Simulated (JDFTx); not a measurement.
## Field calculation of In

In (slab, 7 atoms in the cell), computed with Kohn-Sham DFT of a periodic cell, PBE with D3(BJ), PseudoDojo-SR-PBE-0.5-standard, no spin polarisation (JDFTx 1.7.0 (patched build)).

The structure derives from a Materials Project entry.

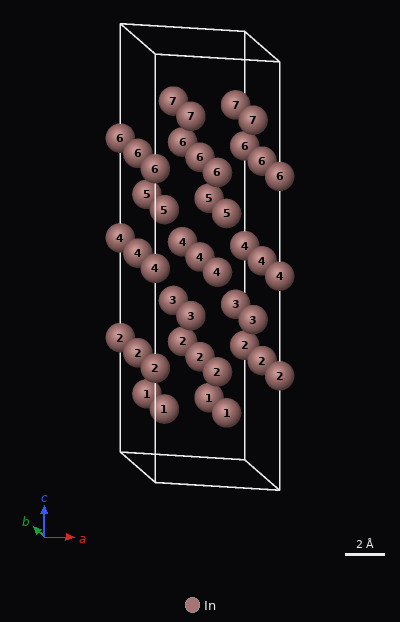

**Figure 1.** The structure as given in the input (spheres-only view of the 2 × 2 repeat of the cell, with the vacuum cut short, seen slightly off an axis; atoms are numbered from 1 in the order of the input).

Input
```
lattice \
    3.3638438630    -1.6819219315     0.0000000000 \
    0.0000000000     2.9131742397     0.0000000000 \
    0.0000000000     0.0000000000    31.1995625400
latt-scale 1.889726124626 1.889726124626 1.889726124626
coords-type Lattice
ion In     0.3333333300     0.6666666600     0.2403879859 0
ion In     0.0000000000     0.0000000000     0.3269253239 0
ion In     0.6666666700     0.3333333400     0.4134626620 0
ion In     0.0000000000     0.0000000000     0.5000000000 1
ion In     0.3333333300     0.6666666600     0.5865373380 1
ion In     0.0000000000     0.0000000000     0.6730746761 1
ion In     0.6666666700     0.3333333400     0.7596120141 1

ion-species pseudo/In.upf
elec-cutoff 35
elec-ex-corr gga-PBE
van-der-waals D3BJ
kpoint-folding 4 4 1
elec-smearing Fermi 0.0018374661
elec-n-bands 57
electronic-SCF nIterations 100 energyDiffThreshold 1e-08
electronic-minimize nIterations 30 energyDiffThreshold 1e-7
coulomb-interaction Slab 001
coulomb-truncation-embed 0.000000 0.000000 0.500000
electric-field 0 0 -0.00388938
converge-empty-states yes
forces-output-coords Cartesian

dump-name run.$VAR
dump End Ecomponents EigStats BandEigs Kpoints Forces Dipole
```

Run on 1 thread of Intel Xeon @ 2.50GHz (Skylake/Cascade Lake), 12 GiB of memory available, shared host.

Launch command:
```bash
jdftx -c 1 -i In.in -o In.out
```

What the program printed
```
*************** JDFTx 1.7.0 (patched build) ***************

Input parsed successfully to the following command list (including defaults):
[... the input with its defaults ...]

---------- Setting up symmetries ----------

Found 24 point-group symmetries of the bravais lattice
Found 6 space-group symmetries with basis
reduced to 6 space-group symmetries with electric field
Applied RMS atom displacement 2.77431e-08 bohrs to make symmetries exact.

---------- Initializing the Grid ----------
R =
[      6.35674     -3.17837            0  ]
[            0       5.5051            0  ]
[            0            0      58.9586  ]
unit cell volume = 2063.23
G =
[   0.988428   0.570669         -0  ]
[          0    1.14134          0  ]
[          0         -0   0.106569  ]
Minimum fftbox size, Smin = [  36  36  316  ]
Chosen fftbox size, S = [  36  36  320  ]

---------- Exchange Correlation functional ----------
Initalized PBE GGA exchange.
Initalized PBE GGA correlation.

---------- Setting up pseudopotentials ----------
Width of ionic core gaussian charges (only for fluid interactions / plotting) set to 0

Reading pseudopotential file 'pseudo/In.upf':
  'In' pseudopotential, 'PBE' functional
  Generated using ONCVPSP code by D. R. Hamann
  13 valence electrons, 3 orbitals, 6 projectors, 1001 radial grid points, with lMax = 2
    4D    l: 2   occupation: 10.0   eigenvalue: -0.684392
    5S    l: 0   occupation:  2.0   eigenvalue: -0.301765
    5P    l: 1   occupation:  1.0   eigenvalue: -0.092561
  Core radius for overlap checks: 2.17 bohrs.

Initialized 1 species with 7 total atoms.

Folded 1 k-points by 4x4x1 to 16 k-points.

---------- Setting up k-points, bands, fillings ----------
Adding inversion symmetry to k-mesh for non-inversion-symmetric unit cell.
Reduced to 4 k-points under symmetry.
Computing the number of bands and number of electrons
Calculating initial fillings.
nElectrons:  91.000000   nBands: 57   nStates: 4

----- Setting up reduced wavefunction bases (one per k-point) -----
average nbasis = 20400.438 , ideal nbasis = 20405.322

---------- Setting up coulomb interaction ----------
Setting up double-sized grid for truncated Coulomb potentials:
R =
[      6.35674     -3.17837            0  ]
[            0       5.5051            0  ]
[            0            0      117.917  ]
unit cell volume = 4126.46
G =
[   0.988428   0.570669         -0  ]
[          0    1.14134          0  ]
[          0         -0  0.0532847  ]
Chosen fftbox size, S = [  36  36  640  ]
Integer grid location selected as the embedding center:
   Grid: [  0  0  160  ]
   Lattice: [  0  0  0.5  ]
   Cartesian: [  0  0  29.4793  ]
Constructing Wigner-Seitz cell: 8 faces (6 quadrilaterals, 2 hexagons)
Range-separation parameter for embedded mesh potentials due to point charges: 0.541513 bohrs.
Initialized slab truncation along lattice direction 001

Initializing DFT-D3(BJ) calculator:
	Parameters set for gga-PBE functional
	s6:  1.000  s8:  0.787
	a1:  0.429  a2:  4.441
	Per-atom parameters loaded for:
	In:  sqrtQ[a0]:  7.021  Rcov[a0]:  2.419  CN: [ 0.00 0.96 1.94 2.94 ]

---------- Setting up 2D ewald sum ----------
Optimum gaussian width for ewald sums = 3.529007 bohr.
Real space sums over 289 unit cells with max indices [  8  8  0  ]
Reciprocal space sums over 81 terms with max indices [  4  4  0  ]

Computing DFT-D3 correction:
# coordination-number In 5.229 7.085 7.093 7.094 7.093 7.085 5.229
# diagonal-C6 In 310.83 310.83 310.83 310.83 310.83 310.83 310.83
EvdW_6 =   -0.036567
EvdW_8 =   -0.037727

---------- Allocating electronic variables ----------
Initializing wave functions:  linear combination of atomic orbitals
In pseudo-atom occupations:   s ( 2 )  p ( 1 )  d ( 10 )
	FillingsUpdate:  mu: +3.499894214  nElectrons: 91.000000
LCAOMinimize: Iter:   0  F: -387.7713983680664569  |grad|_K:  3.437e-01  alpha:  1.000e+00
LCAOMinimize: 	Step increased F by 1.334704e+03, reducing alpha to 2.829920e-02.
LCAOMinimize: 	Step increased F by 3.153999e+01, reducing alpha to 2.829920e-03.
	FillingsUpdate:  mu: +2.431890978  nElectrons: 91.000000
[... 50 lines of inner loops ...]
LCAOMinimize: 	Predicted alpha/alphaT>3.000000, increasing alphaT to 3.684827e-02.
	FillingsUpdate:  mu: -0.191194949  nElectrons: 91.000000
LCAOMinimize: Iter:  21  F: -396.5530462687474937  |grad|_K:  1.009e-05  alpha:  4.218e-02  linmin:  2.249e-05  cgtest:  1.138e-03
LCAOMinimize: Converged (|Delta F|<1.000000e-06 for 2 iters).

Computing DFT-D3 correction:
# coordination-number In 5.229 7.085 7.093 7.094 7.093 7.085 5.229
# diagonal-C6 In 310.83 310.83 310.83 310.83 310.83 310.83 310.83
EvdW_6 =   -0.036567
EvdW_8 =   -0.037727

-------- Electronic minimization -----------
Will mix electronic density at each iteration.
	FillingsUpdate:  mu: -0.191194946  nElectrons: 91.000000
	FillingsUpdate:  mu: -0.210770365  nElectrons: 91.000000
SCF: Cycle:  0   F: -396.669927564907539   dF: -1.169e-01   |Residual|: 4.613e-02   |deigs|: 2.000e-02
	FillingsUpdate:  mu: -0.210891973  nElectrons: 91.000000
SCF: Cycle:  1   F: -396.685162600870285   dF: -1.524e-02   |Residual|: 2.454e-02   |deigs|: 4.643e-03
	FillingsUpdate:  mu: -0.209722488  nElectrons: 91.000000
SCF: Cycle:  2   F: -396.694077718519566   dF: -8.915e-03   |Residual|: 1.456e-02   |deigs|: 2.982e-03
	FillingsUpdate:  mu: -0.207595181  nElectrons: 91.000000
SCF: Cycle:  3   F: -396.697545599629791   dF: -3.468e-03   |Residual|: 6.807e-03   |deigs|: 3.738e-03
	FillingsUpdate:  mu: -0.205940438  nElectrons: 91.000000
SCF: Cycle:  4   F: -396.698986114277716   dF: -1.441e-03   |Residual|: 6.382e-03   |deigs|: 1.341e-03
	FillingsUpdate:  mu: -0.201252525  nElectrons: 91.000000
SCF: Cycle:  5   F: -396.700479171095594   dF: -1.493e-03   |Residual|: 5.991e-03   |deigs|: 4.883e-03
	FillingsUpdate:  mu: -0.198805734  nElectrons: 91.000000
SCF: Cycle:  6   F: -396.700648459581089   dF: -1.693e-04   |Residual|: 3.740e-03   |deigs|: 2.968e-03
	FillingsUpdate:  mu: -0.192365135  nElectrons: 91.000000
SCF: Cycle:  7   F: -396.700584626197099   dF: +6.383e-05   |Residual|: 5.425e-03   |deigs|: 6.882e-03
	FillingsUpdate:  mu: -0.190303093  nElectrons: 91.000000
SCF: Cycle:  8   F: -396.700686298778294   dF: -1.017e-04   |Residual|: 3.422e-03   |deigs|: 1.819e-03
	FillingsUpdate:  mu: -0.179655653  nElectrons: 91.000000
SCF: Cycle:  9   F: -396.700826929586242   dF: -1.406e-04   |Residual|: 5.404e-03   |deigs|: 1.017e-02
	FillingsUpdate:  mu: -0.176265634  nElectrons: 91.000000
SCF: Cycle: 10   F: -396.700816372259283   dF: +1.056e-05   |Residual|: 2.408e-03   |deigs|: 3.970e-03
	FillingsUpdate:  mu: -0.163933942  nElectrons: 91.000000
SCF: Cycle: 11   F: -396.700756880541235   dF: +5.949e-05   |Residual|: 8.392e-03   |deigs|: 1.284e-02
	FillingsUpdate:  mu: -0.156307765  nElectrons: 91.000000
SCF: Cycle: 12   F: -396.700948647499047   dF: -1.918e-04   |Residual|: 1.507e-03   |deigs|: 6.912e-03
	FillingsUpdate:  mu: -0.153457541  nElectrons: 91.000000
SCF: Cycle: 13   F: -396.700947990497582   dF: +6.570e-07   |Residual|: 8.337e-04   |deigs|: 2.866e-03
	FillingsUpdate:  mu: -0.152493154  nElectrons: 91.000000
SCF: Cycle: 14   F: -396.700940446369373   dF: +7.544e-06   |Residual|: 8.257e-04   |deigs|: 9.811e-04
	FillingsUpdate:  mu: -0.152506265  nElectrons: 91.000000
SCF: Cycle: 15   F: -396.700940248732365   dF: +1.976e-07   |Residual|: 8.554e-04   |deigs|: 1.911e-05
	FillingsUpdate:  mu: -0.152530872  nElectrons: 91.000000
SCF: Cycle: 16   F: -396.700939786089293   dF: +4.626e-07   |Residual|: 1.457e-03   |deigs|: 8.900e-05
	FillingsUpdate:  mu: -0.152711373  nElectrons: 91.000000
SCF: Cycle: 17   F: -396.700939738512943   dF: +4.758e-08   |Residual|: 1.560e-03   |deigs|: 1.932e-04
	FillingsUpdate:  mu: -0.152445182  nElectrons: 91.000000
SCF: Cycle: 18   F: -396.700941745045327   dF: -2.007e-06   |Residual|: 1.284e-03   |deigs|: 3.249e-04
	FillingsUpdate:  mu: -0.151925549  nElectrons: 91.000000
SCF: Cycle: 19   F: -396.700943389574718   dF: -1.645e-06   |Residual|: 2.180e-03   |deigs|: 7.212e-04
	FillingsUpdate:  mu: -0.151485970  nElectrons: 91.000000
SCF: Cycle: 20   F: -396.700945609980351   dF: -2.220e-06   |Residual|: 2.139e-03   |deigs|: 4.867e-04
	FillingsUpdate:  mu: -0.151457854  nElectrons: 91.000000
SCF: Cycle: 21   F: -396.700952956285391   dF: -7.346e-06   |Residual|: 9.514e-04   |deigs|: 3.182e-04
	FillingsUpdate:  mu: -0.150087596  nElectrons: 91.000000
SCF: Cycle: 22   F: -396.700960927134929   dF: -7.971e-06   |Residual|: 5.178e-04   |deigs|: 1.415e-03
	FillingsUpdate:  mu: -0.149635326  nElectrons: 91.000000
SCF: Cycle: 23   F: -396.700962408588907   dF: -1.481e-06   |Residual|: 3.954e-04   |deigs|: 5.023e-04
	FillingsUpdate:  mu: -0.149660112  nElectrons: 91.000000
SCF: Cycle: 24   F: -396.700962919481128   dF: -5.109e-07   |Residual|: 2.159e-04   |deigs|: 1.146e-04
	FillingsUpdate:  mu: -0.149681026  nElectrons: 91.000000
SCF: Cycle: 25   F: -396.700963000047125   dF: -8.057e-08   |Residual|: 9.898e-05   |deigs|: 3.951e-05
	FillingsUpdate:  mu: -0.149745172  nElectrons: 91.000000
SCF: Cycle: 26   F: -396.700963034063022   dF: -3.402e-08   |Residual|: 7.851e-05   |deigs|: 7.706e-05
	FillingsUpdate:  mu: -0.149695712  nElectrons: 91.000000
SCF: Cycle: 27   F: -396.700963144678781   dF: -1.106e-07   |Residual|: 6.670e-05   |deigs|: 6.495e-05
	FillingsUpdate:  mu: -0.149406157  nElectrons: 91.000000
SCF: Cycle: 28   F: -396.700963367764132   dF: -2.231e-07   |Residual|: 3.124e-05   |deigs|: 3.275e-04
	FillingsUpdate:  mu: -0.149331418  nElectrons: 91.000000
SCF: Cycle: 29   F: -396.700963398701049   dF: -3.094e-08   |Residual|: 1.903e-05   |deigs|: 1.234e-04
	FillingsUpdate:  mu: -0.149263497  nElectrons: 91.000000
SCF: Cycle: 30   F: -396.700963404786251   dF: -6.085e-09   |Residual|: 1.281e-05   |deigs|: 7.942e-05
	FillingsUpdate:  mu: -0.149265731  nElectrons: 91.000000
SCF: Cycle: 31   F: -396.700963406679136   dF: -1.893e-09   |Residual|: 6.671e-06   |deigs|: 5.737e-05
SCF: Converged (|Delta E|<1.000000e-08 for 2 iters).

Setting wave functions to eigenvectors of Hamiltonian
Converging empty states (this may take a while):
EmptyStates: None of the convergence criteria satisfied.
|deigs|: 3.116e-04

Computing DFT-D3 correction:
# coordination-number In 5.229 7.085 7.093 7.094 7.093 7.085 5.229
# diagonal-C6 In 310.83 310.83 310.83 310.83 310.83 310.83 310.83
EvdW_6 =   -0.036567
EvdW_8 =   -0.037727

# Ionic positions in lattice coordinates:
ion In   0.333333333333333   0.666666666666667   0.240387985900000 0
ion In  -0.000000000000000  -0.000000000000000   0.326925323900000 0
ion In   0.666666666666667   0.333333333333333   0.413462662000000 0
ion In  -0.000000000000000  -0.000000000000000   0.500000000000000 1
ion In   0.333333333333333   0.666666666666667   0.586537338000000 1
ion In  -0.000000000000000  -0.000000000000000   0.673074676100000 1
ion In   0.666666666666667   0.333333333333333   0.759612014100000 1

# Forces in Cartesian coordinates:
force In   0.000000000000000   0.000000000000000  -0.001490638297130 0
force In   0.000000000000000   0.000000000000000   0.000236694661693 0
force In   0.000000000000000  -0.000000000000000  -0.000583187024628 0
force In   0.000000000000000   0.000000000000000   0.000021567295120 1
force In   0.000000000000000  -0.000000000000000   0.000367017290391 1
force In   0.000000000000000  -0.000000000000000  -0.000645787862195 1
force In   0.000000000000000  -0.000000000000000   0.001581606368518 1

# Energy components:
   Eewald =    -9063.1844126146315830
Eexternal =       -0.0015680425247846
       EH =    -8710.8969398910521704
     Eloc =    17260.0287389695004094
      Enl =     -103.4789662317327554
     EvdW =       -0.0742938682021364
      Exc =     -140.1943620503357408
 Exc_core =       68.5071976677390211
       KE =      292.5956439900733699
-------------------------------------
     Etot =     -396.6989620711656812
       TS =        0.0020013355134552
-------------------------------------
        F =     -396.7009634066791364

IonicMinimize: Iter:   0  F: -396.700963406679136  |grad|_K:  5.045e-04
IonicMinimize: None of the convergence criteria satisfied after 0 iterations.

#--- Lowdin population analysis ---
# oxidation-state In +0.035 -0.012 +0.021 +0.018 +0.021 -0.014 +0.058

Dumping 'run.eigStats' ...
	eMin: -0.692082 at state 2 ( [ +0.000000 +0.500000 +0.000000 ] spin 0 )
	HOMO: -0.150027 at state 2 ( [ +0.000000 +0.500000 +0.000000 ] spin 0 )
	mu  : -0.149219
	LUMO: -0.147802 at state 2 ( [ +0.000000 +0.500000 +0.000000 ] spin 0 )
	eMax: +0.176148 at state 0 ( [ +0.000000 +0.000000 +0.000000 ] spin 0 )
	HOMO-LUMO gap: +0.002225
	Optical gap  : +0.002225 at state 2 ( [ +0.000000 +0.500000 +0.000000 ] spin 0 )
WARNING: the last solve of the electrons (or of bands or displaced states from it) ended unconverged.
Done!
```

Summary

- outcome: converged
- electrons treated: 91
- free energy: −10794.7831 eV
- Fermi energy of the self-consistent step: −4.062 eV
- gap on the k-point mesh: none (metallic)
- largest force (length of the vector): 0.081 eV/Å
- dipole moment: 1.02 D
- wall time: 12 min
- peak memory: 0.43 GiB

Remarks

The settings depart from the standard set-up of this series, which can bear on the numbers. Notes on the run: WARNING: the last solve of the electrons (or of bands or displaced states from it) ended unconverged. Points of doubt noted for this run: coarse mesh; forces on coarse density grid; slab dipole by some per cent.
